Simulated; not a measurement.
**Optical spectrum of Te2Mo (model structure), level by level**

Settings are changed, step by step, from a base run on Te2Mo (model structure). The cell was made here by substitution or stacking, whether or not such a phase is known.

Method: DFT, PBE, plane-wave PAW, default files, scalar-relativistic, independent-particle optical response without local fields.

## (1) Set-up

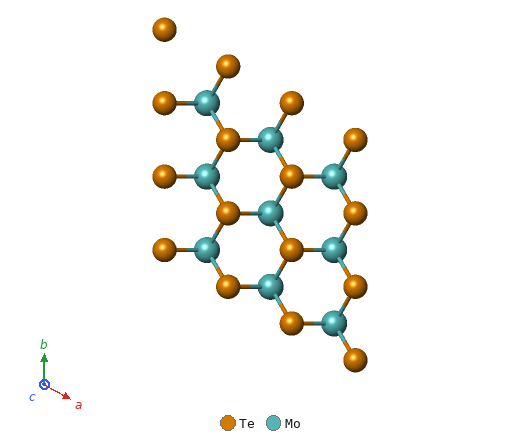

Start, viewed from above; tellurium orange, molybdenum teal. 3×3×1 cells are drawn. Bonds to atoms that aren't drawn are left out. Some periodic images of atoms are drawn too.

The cell holds 3 atoms: 2 Te and 1 Mo. Cell: a = 3.502 Å, b = 3.502 Å, c = 30.855 Å, α = 90.0°, β = 90.0°, γ = 120.0°. All W replaced by Mo in a single layer of Te2W. Vacuum lies along c. The height across the vacuum is the one that the program set for its solve, not the one typed.

Structure file:

```cif
data_structure
_symmetry_space_group_name_H-M 'P 1'
_symmetry_Int_Tables_number 1
_cell_length_a 3.5021
_cell_length_b 3.5021
_cell_length_c 30.8552
_cell_angle_alpha 90.000
_cell_angle_beta 90.000
_cell_angle_gamma 120.000
_cell_volume 327.72
loop_
_atom_site_label
_atom_site_type_symbol
_atom_site_fract_x
_atom_site_fract_y
_atom_site_fract_z
_atom_site_occupancy
Te1 Te 0.00000 0.00000 0.37456 1
Te2 Te 0.00000 0.00000 0.26023 1
Mo3 Mo 0.66667 0.33333 0.31739 1
```

## (2) Relaxation

The structure was built or cut out here, so it is relaxed before any spectrum is computed.

This step: DFT, PBE, plane-wave PAW, default files, scalar-relativistic, relaxation.

input.yaml

```yaml
crystal:
  lattice:
    - [3.50206483, 0.0, 0.0]
    - [-1.75103241, 3.03287711, 0.0]
    - [0.0, 0.0, 19.58657358]
  atoms:
    - { symbol: Te, position: [0.0, 0.0, 0.59005189] }
    - { symbol: Te, position: [0.0, 0.0, 0.40994811] }
    - { symbol: Mo, position: [0.66666667, 0.33333333, 0.5] }
  periodic: [true, true, false]
kpoints:
  mp_grid: { grid: [9, 9, 1] }
scf:
  occupations: { method: fermi_dirac, width: 0.05 }
hamiltonian:
  xc: pbe
  pseudopotentials: { kind: paw }
output:
  forces: true
  stress: true
relax:
  f_tol: 0.02
  max_steps: 50
  cell: {}
```

Launch:

```console
$ dft run input.yaml --threads 4 --pin off --max-ram 8192MiB --backend cpu --events-out ev --progress --plain --runs-dir out
```

Numbers of over 12 decimals in the logs are rounded to 6 here.

What it wrote:

```text
[...]
cell:  # Å, volume = 337.7944 Å³
    - [3.555466, -2.9307698456474147e-9, 0.0]
    - [-1.777733, 3.079124, 0.0]
    - [0.0, 0.0, 30.855232]
  atoms:
    - { symbol: Te, position: [-8.635067971604496e-17, 6.167905696957429e-17, 0.375973] }
    - { symbol: Te, position: [-8.635067971604496e-17, 6.167905696957429e-17, 0.258816] }
    - { symbol: Mo, position: [0.666667, 0.333333, 0.317395] }
[key lines of the parts left out:]
SCF converged after 7 iterations
Free energy (F): -18916.729457 eV
Fermi energy:    -4.330547 eV
P = ½ c Tr σ = -0.0080 N/m
```

Run time: 12 s. Hardware: 4 threads of Intel Xeon Platinum 8375C at 2.90GHz (Ice Lake), shared host; peak memory 0.67 GiB; 39 s of CPU time.

With the open boundary the program solves in a cell lengthened to 30.9 Å along the normal; volumes below are of that cell.

Step by step:

```
step  energy less that of the first step (eV)  largest force component (eV/Å)  volume (Å³)
   1                                   0.0000                          0.9339       327.72
   2                                   0.1708                          1.5713       334.46
   3                                  -0.0712                          0.1706       338.80
   4                                  -0.0737                          0.0045       337.79
  5*                                  -0.0741                          0.0044       337.79
```

Relaxation steps marked * repeat the geometry before them on a plane-wave basis chosen anew for their cell, so energy and pressure can jump there. Relaxation step 2 was tried and not accepted.

Forces are held to the 12 operations that the run works with; a distortion that breaks them can't arise in this run.

```
cell as run  before  after  change
      a (Å)   3.502  3.555  +1.5 %
      b (Å)   3.502  3.555  +1.5 %
```

The atoms that moved most (Å, along periodic axes as changes of fractional coordinates times the final cell, across vacuum about the mean position):

```
atom     dx     dy      dz  length
 Te2  0.000  0.000  -0.044   0.044
 Te1  0.000  0.000   0.044   0.044
```

The relaxed structure:

```
Te Mo
1.0
     3.55547    0.00000    0.00000
    -1.77773    3.07912    0.00000
     0.00000    0.00000   30.85523
Te Mo
2 1
Direct
  0.00000 0.00000 0.37597
  0.00000 0.00000 0.25882
  0.66667 0.33333 0.31739
```

The relaxation ends with a largest force component of 0.0044 eV/Å.

## (3) Spectrum

The spectrum is a sum over vertical transitions between filled and empty bands at the fixed density, so many empty bands are needed.

This step: DFT, PBE, plane-wave PAW, default files, scalar-relativistic, independent-particle optical response without local fields.

input.yaml

```yaml
crystal:
  lattice:
    - [3.5554659682, -2.9e-09, 0.0]
    - [-1.7777329816, 3.0791238522, 0.0]
    - [0.0, 0.0, 18.61]
  atoms:
    - { symbol: Te, position: [0.0, 0.0, 0.5971223416] }
    - { symbol: Te, position: [0.0, 0.0, 0.4028776584] }
    - { symbol: Mo, position: [0.6666666667, 0.3333333333, 0.5] }
kpoints:
  mp_grid: { grid: [9, 9, 1] }
scf:
  occupations: { method: fixed }
hamiltonian:
  xc: pbe
  pseudopotentials: { kind: paw }
output:
  optics:
    e_range: [0, 12]
    de: 0.05
    sigma: 0.1
    nscf_kmesh: { grid: [15, 15, 1] }
    bands: { spectra_wanted_up_to: 12 }
```

What it wrote:

```text
[...]
Crystal: 3 atoms, lattice volume = 203.737 Å³
Basis set: ecut = 420 eV, 3945 PW (Γ)
Bands: 28, of which v1, the nominal top of the filled ones, is band 23 counted from 1 (22 counted from 0)
[...]
k-points: 12 of 81 (time reversal used)
[...]
SCF 1 converged in 10 iterations: F = -18916.729527 eV  dr2 = 6.35e-12
[...]
SCF converged after 10 iterations
Free energy (F): -18916.729527 eV
[...]
Fermi energy:    1.452555 eV
[...]
(head of the table of spectra)
# eps_inf(xx yy zz) = 8.407315 8.407315 4.467366
# eps_inf_bands = all
# eps_inf_summed_bands(xx yy zz) = 8.352350 8.352350 4.415549
# eps_inf_completed(xx yy zz) = 8.407315 8.407315 4.467366
# k_sum = mesh_cells
# eps2_relative_error = 0.0012
# eps_inf_relative_error = 0.0038
# f_sum_n_eff(xx yy zz) = 24.299634 24.299634 24.640652 of n_electrons = 46.000000
# f_sum_n_eff_momentum_only(xx yy zz) = 17.984826 17.984826 18.119162
# n_bands = 58
# n_bands_set_by = photon_energy
# valid_up_to_ev = 16.551342
# evaluated_top_ev = 80.650000
# all_electron_strengths = true
# band_completion = completed
# lanczos_steps = 9
# wanted_up_to_ev = 12.000000
# change_inside_cells = 0.0007 (estimated)
```

Elapsed: 18 s, on 4 threads; peak memory 1.2 GiB; 70 s of CPU time.

Read-outs, printed or worked out from the files:

* static polarisability along x: 10.97 Å
* onset (0.5 % absorbance, or the direct gap if higher): 1.077 eV
* strongest absorbance peak: 4.893 eV
* peak absorbance: 24.60 %
* least direct gap on the mesh: 1.077 eV
* bands summed: 58
* spectra valid up to: 16.55 eV
* program's estimate of the k-sum error in Im epsilon: 0.12 %
* electrons in the f-sum: 24.30

The absorbance of the free sheet, E ∥ x or y has structure finer than the step of the table below, so its rows give means over 1 eV, whole bins alone (the curve runs from 0 to 12 eV). Peaks (eV: height): 1.8: 18.8, 3.0: 22.4, 3.5: 22.6, 4.9: 24.6, 6.8: 8.29, 7.8: 14.8, 8.4: 21.6.

Absorbance of the free sheet, E ∥ x or y against photon energy; means over each step:

```
photon energy (eV)  absorbance of the free sheet, E ∥ x or y (%)
                 1                                          1.90
                 2                                          11.2
                 3                                          19.3
                 4                                          16.9
                 5                                          16.1
                 6                                          6.28
                 7                                          6.63
                 8                                          14.5
                 9                                          15.5
                10                                          9.86
                11                                          8.27
```

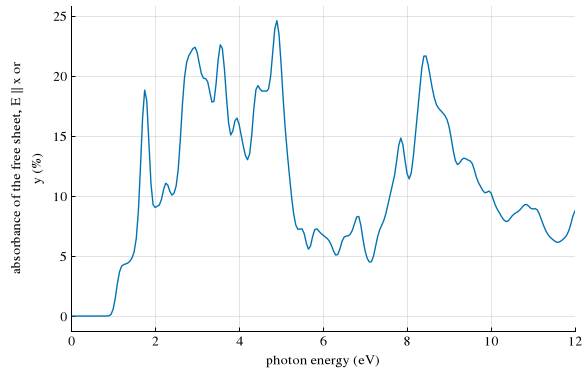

Absorbance of the free sheet, E ∥ x or y against photon energy.

## (4) Spin-orbit coupling

Spin-orbit coupling splits p, d and f bands, most on heavy atoms, and doubles the states to solve for.

This step: DFT, PBE, plane-wave PAW, default files, with spin-orbit coupling, independent-particle optical response without local fields.

Edit input.yaml of step 3 so:

```diff
@@ -15,3 +15,6 @@
   xc: pbe
-  pseudopotentials: { kind: paw }
+  pseudopotentials: { kind: paw_fr }
+magnetization:
+  noncollinear: true
+  spin_orbit: true
 output:
```

What it wrote:

```text
[...]
Crystal: 3 atoms, lattice volume = 203.737 Å³
Basis set: ecut = 420 eV, 3945 PW (Γ)
Bands: 56, of which v1, the nominal top of the filled ones, is band 46 counted from 1 (45 counted from 0)
[...]
k-points: 12 of 81 (time reversal used)
[...]
SCF 1 converged in 12 iterations: F = -18923.320875 eV  dr2 = 2.48e-13
[...]
SCF converged after 12 iterations
Magnetization: |M| = 0.0000 μB,  M = (+0.0000, +0.0000, +0.0000) μB
[...]
Free energy (F): -18923.320875 eV
[...]
Fermi energy:    1.579712 eV
[...]
(head of the table of spectra)
# eps_inf(xx yy zz) = 8.522577 8.522577 4.463534
# eps_inf_bands = all
# eps_inf_summed_bands(xx yy zz) = 8.466217 8.466217 4.410104
# eps_inf_completed(xx yy zz) = 8.522577 8.522577 4.463534
# k_sum = mesh_cells
# eps2_relative_error = 0.0009
# eps_inf_relative_error = 0.0038
# f_sum_n_eff(xx yy zz) = 24.096945 24.096945 24.430468 of n_electrons = 46.000000
# f_sum_n_eff_momentum_only(xx yy zz) = 17.902134 17.902134 18.037349
# n_bands = 114
# n_bands_set_by = photon_energy
# valid_up_to_ev = 15.971988
# evaluated_top_ev = 80.350000
# all_electron_strengths = true
# band_completion = completed
# lanczos_steps = 9
# wanted_up_to_ev = 12.000000
# change_inside_cells = 0.0007 (estimated)
```

Elapsed: 2.2 min, on 4 threads; peak memory 2.1 GiB; 7.5 min of CPU time.

Read-outs, printed or worked out from the files:

```
static polarisability along x                         : 11.14 Å
onset (0.5 % absorbance, or the direct gap if higher) : 0.9426 eV
strongest absorbance peak                             : 2.976 eV
peak absorbance                                       : 21.05 %
least direct gap on the mesh                          : 0.9426 eV
bands summed                                          : 114
spectra valid up to                                   : 15.97 eV
program's estimate of the k-sum error in Im epsilon   : 0.09 %
electrons in the f-sum                                : 24.10
```

The absorbance of the free sheet has structure finer than the step of the table below, so its rows give means over 1 eV, whole bins alone (the curve runs from 0 to 12 eV). Peaks (eV: height): base run 1.8: 18.8, 3.0: 22.4, 3.5: 22.6, 4.9: 24.6, 6.8: 8.29, 7.8: 14.8, 8.4: 21.6; spin-orbit coupling 1.8: 15.2, 3.6: 21.0, 4.7: 21.0, 7.8: 14.0, 8.4: 20.2.

The runs together. The absorbance of the free sheet by photon energy; means over each step:

```
photon energy (eV)  base run (%)  spin-orbit coupling (%)
                 1          1.90                     1.99
                 2          11.2                     12.2
                 3          19.3                     18.6
                 4          16.9                     16.1
                 5          16.1                     16.5
                 6          6.28                     6.68
                 7          6.63                     6.63
                 8          14.5                     14.3
                 9          15.5                     15.4
                10          9.86                     10.1
                11          8.27                     8.25
```

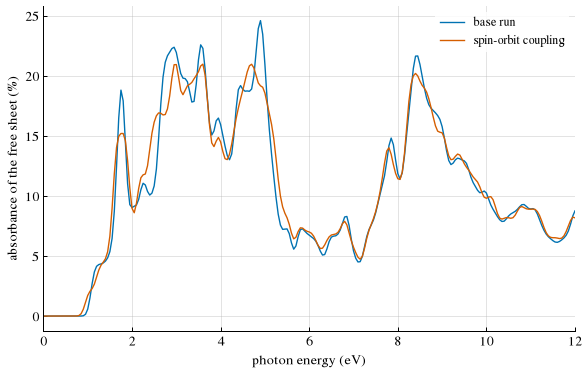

Absorbance of the free sheet, plotted against photon energy.

The static polarisability goes from 11.0 to 11.1 Å, the least direct gap goes from 1.08 to 0.943 eV, the onset goes from 1.08 to 0.943 eV and the strongest peak, at 4.89 eV before, now lies at 2.98 eV (another peak of like height takes the lead), at 7.1 times the base run's time.

## (5) A changed input

In this try the input is made faulty on purpose, to show what that does.

This step: DFT, PBE, plane-wave PAW, default files, scalar-relativistic, independent-particle optical response without local fields.

Edit input.yaml of step 4 so:

```diff
@@ -13,8 +13,6 @@
   occupations: { method: fixed }
+  max_iter: 60
 hamiltonian:
   xc: pbe
-  pseudopotentials: { kind: paw_fr }
-magnetization:
-  noncollinear: true
-  spin_orbit: true
+  pseudopotentials: { kind: paw }
 output:
@@ -26 +24,2 @@
     bands: { spectra_wanted_up_to: 12 }
+    nbands: 2000
```

What it wrote:

```text
Error: YAML parse error: error: line 25 column 5: unknown field `nbands`, expected one of e_range, de, sigma, scheme, scissors, drude_damping, nscf_kmesh, kdotp_interpolation, bands, direct_gap_floor, off_mesh_gap_check, smearing_carriers
  --> <input>:25:5
   |
23 |     nscf_kmesh: { grid: [15, 15, 1] }
24 |     bands: { spectra_wanted_up_to: 12 }
25 |     nbands: 2000
   |     ^ unknown field `nbands`, expected one of e_range, de, sigma, scheme, scissors, drude_damping, nscf_kmesh, kdotp_interpolation, bands, direct_gap_floor, off_mesh_gap_check, smearing_carriers
```

Elapsed: 0.02 s, on 4 threads; peak memory 0.03 GiB.

The run ended with an error.

The program's message: “Error: YAML parse error: error: line 25 column 5: unknown field `nbands`, expected one of e_range, de, sigma, scheme, scissors, drude_damping, nscf_kmesh, kdotp_interpolation, bands, direct_gap_floor, …”

The change that led to it: output.optics.nbands = 2000.

The cure is to go back to the base run's input.

## (6) Open boundary along the normal

Images of the sheet along the normal can still act on each other, so their distance or their coupling is changed.

Edit input.yaml of step 5 so:

```diff
@@ -9,2 +9,3 @@
     - { symbol: Mo, position: [0.6666666667, 0.3333333333, 0.5] }
+  periodic: [true, true, false]
 kpoints:
@@ -13,3 +14,2 @@
   occupations: { method: fixed }
-  max_iter: 60
 hamiltonian:
@@ -24,2 +24 @@
     bands: { spectra_wanted_up_to: 12 }
-    nbands: 2000
```

What it wrote:

```text
[...]
Crystal: 3 atoms, lattice volume = 339.705 Å³
Basis set: ecut = 420 eV, 6541 PW (Γ)
Bands: 28, of which v1, the nominal top of the filled ones, is band 23 counted from 1 (22 counted from 0)
[...]
k-points: 12 of 81 (time reversal used)
[...]
SCF 1 converged in 10 iterations: F = -18916.729463 eV  dr2 = 3.58e-12
[...]
SCF converged after 10 iterations
Free energy (F): -18916.729463 eV
[...]
Fermi energy:    -4.870289 eV
[...]
(head of the table of spectra)
# eps_inf(xx yy zz) = 5.442457 5.442457 3.079569
# eps_inf_bands = all
# eps_inf_summed_bands(xx yy zz) = 5.410573 5.410573 3.049468
# eps_inf_completed(xx yy zz) = 5.442457 5.442457 3.079569
# k_sum = mesh_cells
# eps2_relative_error = 0.0013
# eps_inf_relative_error = 0.0038
# f_sum_n_eff(xx yy zz) = 24.598556 24.598556 24.928046 of n_electrons = 46.000000
# f_sum_n_eff_momentum_only(xx yy zz) = 18.088835 18.088835 18.221019
# n_bands = 68
# n_bands_set_by = photon_energy
# valid_up_to_ev = 17.348214
# evaluated_top_ev = 81.500000
# all_electron_strengths = true
# band_completion = completed
# lanczos_steps = 8
# wanted_up_to_ev = 12.000000
# change_inside_cells = 0.0006 (estimated)
```

The job ended after 36 s (4 threads; peak memory 1.3 GiB; 2.3 min of CPU time).

Read-outs, printed or worked out from the files:

- static polarisability along x: 10.97 Å
- onset (0.5 % absorbance, or the direct gap if higher): 1.077 eV
- strongest absorbance peak: 4.893 eV
- peak absorbance: 24.60 %
- least direct gap on the mesh: 1.077 eV
- bands summed: 68
- spectra valid up to: 17.35 eV
- program's estimate of the k-sum error in Im epsilon: 0.13 %
- electrons in the f-sum: 24.60

The absorbance of the free sheet has structure finer than the step of the table below, so its rows give means over 0.5 eV, whole bins alone (the curve runs from 0 to 12 eV). Peaks (eV: height): base run 1.75: 18.8, 2.95: 22.4, 3.55: 22.6, 4.90: 24.6, 6.85: 8.29, 7.85: 14.8, 8.45: 21.6; open boundary along the normal 1.75: 18.8, 2.95: 22.4, 3.55: 22.6, 4.90: 24.6, 6.85: 8.38, 7.85: 16.8, 8.35: 21.3.

The runs together. The absorbance of the free sheet by photon energy; means over each step:

```
photon energy (eV)  base run (%)  open boundary along the normal (%)
               0.5             0                                   0
               1.0          1.49                                1.49
               1.5          7.92                                7.92
               2.0          11.5                                11.5
               2.5          13.3                                13.3
               3.0          21.1                                21.1
               3.5          19.6                                19.6
               4.0          14.9                                14.9
               4.5          18.1                                18.1
               5.0          18.8                                18.8
               5.5          7.03                                7.03
               6.0          6.63                                6.63
               6.5          6.24                                6.31
               7.0          6.15                                6.00
               7.5          8.94                                8.42
               8.0          13.5                                14.9
               8.5          19.5                                17.8
               9.0          15.2                                16.4
               9.5          12.4                                12.6
              10.0          9.77                                9.19
              10.5          8.36                                8.71
              11.0          8.82                                8.18
              11.5          6.51                                7.17
```

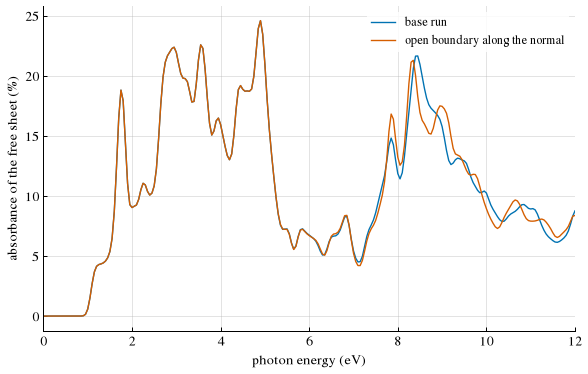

Absorbance of the free sheet against photon energy.

The static polarisability stays at 11.0 Å, the least direct gap stays at 1.08 eV, the onset stays at 1.08 eV and the strongest peak stays at 4.89 eV, at 2.0 times the base run's time.

[end of part 1 of 2]

[Logs are printed without paths, hosts, clocks, repeated set-up lines and the standing remarks that a program may print on its own settings, such as how far it seeks lower states.]

[Hosts, paths, dates, database ids (printed as entryN), source tags and the programs' standing remarks are cut or masked in the printed files.]
